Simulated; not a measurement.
Field-gradient calculation of CuO (part 1 of 2)

CuO (C2/c, 4 atoms in the cell), computed with DFT, r2SCAN, plane-wave PAW, default files, scalar-relativistic, spin-polarised.

It belongs to a series of runs on one base structure; here: functional r2SCAN at the relaxed positions. Figures and captions count atoms from 1; the log counts them from 0 in places.

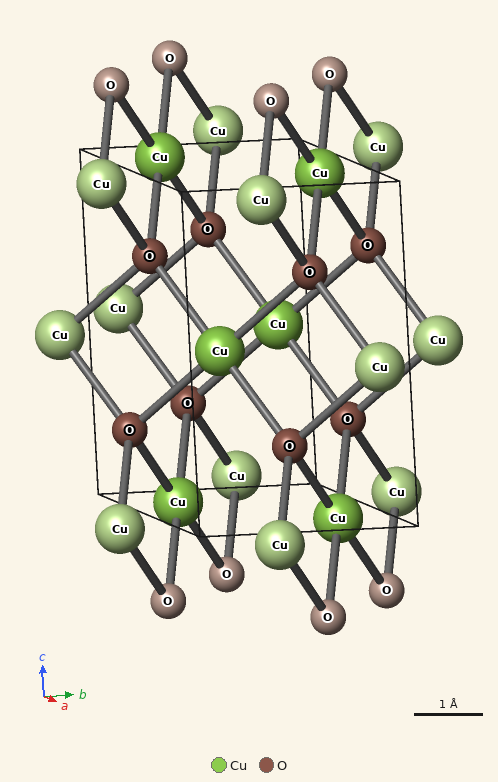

Fig. 1: The structure as given in the input (ball-and-stick view of the cell 2 times as large as that of the calculation, set on its symmetry axes, seen slightly off an axis; neighbours outside the cell are drawn fainter). Near neighbours in the crystal (not all of them lie inside the picture): Cu has 4 O at 1.92 to 1.98 Å; O has 4 Cu at 1.92 to 1.98 Å.

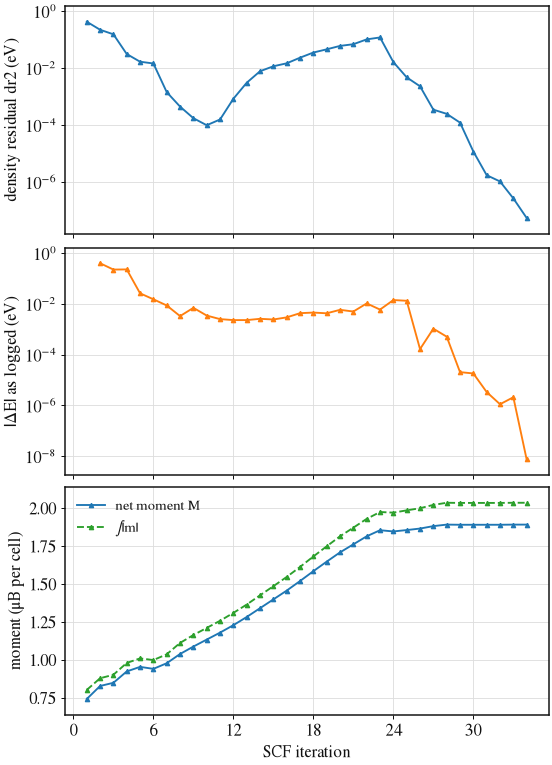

Fig. 2: Convergence of the self-consistent field: density residual dr2, size of the energy change and magnetic moment against the SCF iteration. The residual falls unevenly and jumps up by a factor of two or more 3 times on the way down. The net moment goes from 0.7 to 1.9 μB per cell.

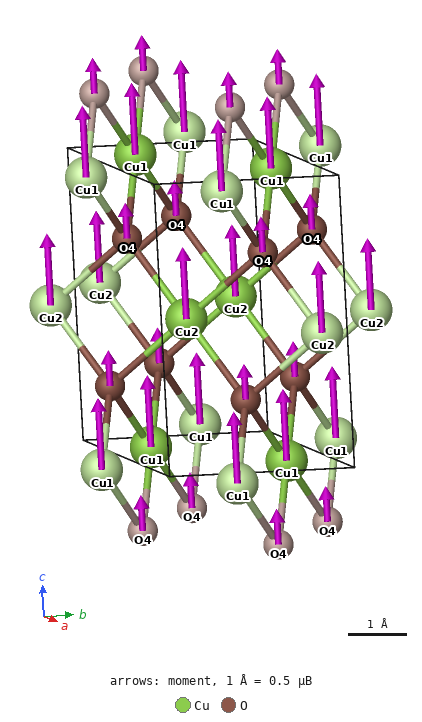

Fig. 3: Magnetic moments of the sites as pink arrows (ball-and-stick view of the cell 2 times as large as that of the calculation, set on its symmetry axes, seen slightly off an axis; neighbours outside the cell are drawn fainter; atoms are numbered from 1 in the order of the input); small moments hardly show. The run is collinear, so the axis drawn is arbitrary. Site moments: Cu1, Cu2 (0.63 μB); O3, O4 (0.31 μB). They are counted near the atoms and needn't add up to the moment of the cell.

The input that produced these results follows, with the program's output.

### Input
```yaml
crystal:
  lattice:
    - [2.34185, -1.7113, 0.0]
    - [2.34185, 1.7113, 0.0]
    - [-0.8500274268, 0.0, 5.0578693947]
  atoms:
    - { symbol: Cu, position: [0.0, 0.5, 0.0], spin: 1.0 }
    - { symbol: Cu, position: [0.5, 0.0, 0.5], spin: 1.0 }
    - { symbol: O, position: [0.5671233181, 0.4328766819, 0.25] }
    - { symbol: O, position: [0.4328766819, 0.5671233181, 0.75] }
magnetization:
  spin_polarized: true
kpoints:
  mp_grid: { grid: [17, 17, 9] }
scf:
  occupations: { method: fermi_dirac, width: 0.05 }
hamiltonian:
  xc: r2scan
  pseudopotentials: { kind: paw }
output:
  forces: true
  stress: true
  populations: true
  efg:
    quadrupole_moments_barn: { Cu: -0.22, O: -0.02558 }
    contact_densities: true
```

Launch command:
```bash
dft run input.yaml --threads 1 --pin off --max-ram 3072MiB --backend cpu --events-out ev --progress --plain --runs-dir out
```

### Output
```
Engine: dft, x86_64-unknown-linux-gnu
Pseudopotentials: kind: paw
Pseudopotential: Cu, paw, valence charge 19, recommended cutoff 500 eV (meta_gga), Cu.paw
Pseudopotential: O, paw, valence charge 6, recommended cutoff 500 eV (meta_gga), O.paw
Functional definition: r2SCAN
  parameter k0 = 0.174
  parameter k1 = 0.065
  parameter a1 = 4.9479
  exchange = r2scan_x(k0 = k0, k1 = k1, a1 = a1)
  correlation = r2scan_c
Crystal: 4 atoms, lattice volume = 40.540 Å³
Basis set: ecut = 500 eV, 1031 PW (Γ), exchange–correlation on 96×96×160 points (64 copies of the dense FFT grid, shifted against one another)
Bands: 32, of which v1, the nominal top of the filled ones, is band 25 counted from 1 (24 counted from 0)
Symmetry: 4 space group operations
Space group: C2/c (ITA 15), of the structure as read, at distance tolerance 3.4e-5 Å
Magnetic group: BNS 15.85 (UNI 92), of the structure as read, at distance tolerance 3.4e-5 Å
k-points: 693 of 2601
Non-local potential: Cu, projectors of the file, l = 0: 3, l = 1: 2, l = 2: 3, l = 3: 1
Non-local potential: O, projectors of the file, l = 0: 2, l = 1: 2, l = 2: 1
PAW form: soft (Blöchl's): semilocal exchange-correlation on the pseudo side does not see the compensation charge
PAW frozen core: Cu, regenerated for the run's functional (the file was generated under x = pbe(κ = 0.804, μ = 0.2195149727645171), c = pbe(β = 0.06672455060314922))
PAW frozen core: O, regenerated for the run's functional (the file was generated under x = pbe(κ = 0.804, μ = 0.2195149727645171), c = pbe(β = 0.06672455060314922))
PAW one-centre angular grid: Cu, 590 points (default); XC on 160 Gauss nodes
PAW one-centre angular grid: O, 302 points (default); XC on 160 Gauss nodes
Initial density: superposition of atomic densities (chi_scale 0.1, normalization cell, long waves kept (reshape's long-wave potential 0.00 eV rms))
Starting moments: Σ|m| = 2 μB on 2 of 4 sites
Initial wavefunctions: pseudopotential atomic-orbital guess
Functional: x = r2scan, c = r2scan; τ floored in thin density (d = 2e-4 eV/Å³)
iter 1 solved again at ethr=8.39e-4 eV; its pass at ethr=3.10e-3 eV (dr2=4.19e-1 eV) is discarded
```

The run behind this (4 atoms in its input) took 2.9 min on one thread of AMD EPYC 9R45 (Zen 5), with a peak memory of 1.7 GiB. The host was shared, and the program was a development build.
